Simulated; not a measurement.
# LaB₆: electron bands

LaB₆ (space group Pm3̄m, No. 221), with a = 4.157 Å. These bands were taken from an LDA calculation by the program (a plane-wave cutoff of 420 eV and 8 × 8 × 8 k-points). Zero is the Fermi level.

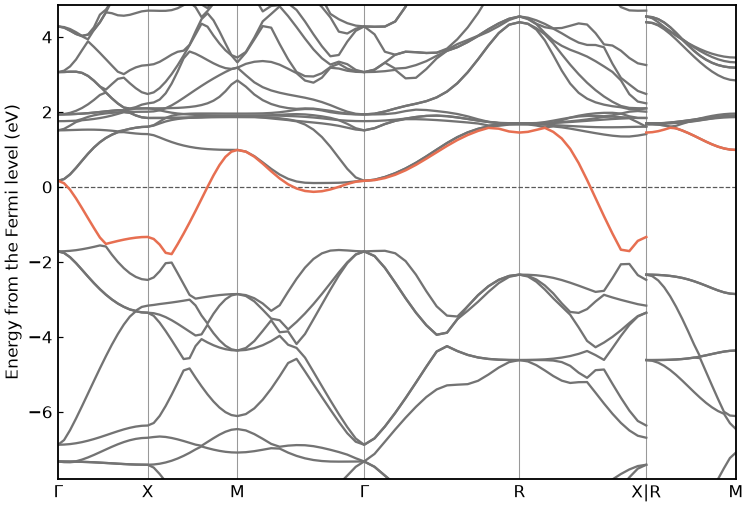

There is no gap: one band passes through the Fermi level on the path. It runs from −1.79 eV between X and M (about 27 % of the way from X) to 1.58 eV between R and M (about 27 % of the way from R).

Cost of the run (SCF, bands and DOS, LDA, LaB6, 7 atoms, k-mesh 8×8×8, cutoff 420 eV, dense mesh 14×14×14): 9.5 s of wall time on 2 threads of Arm Neoverse V2, shared host.
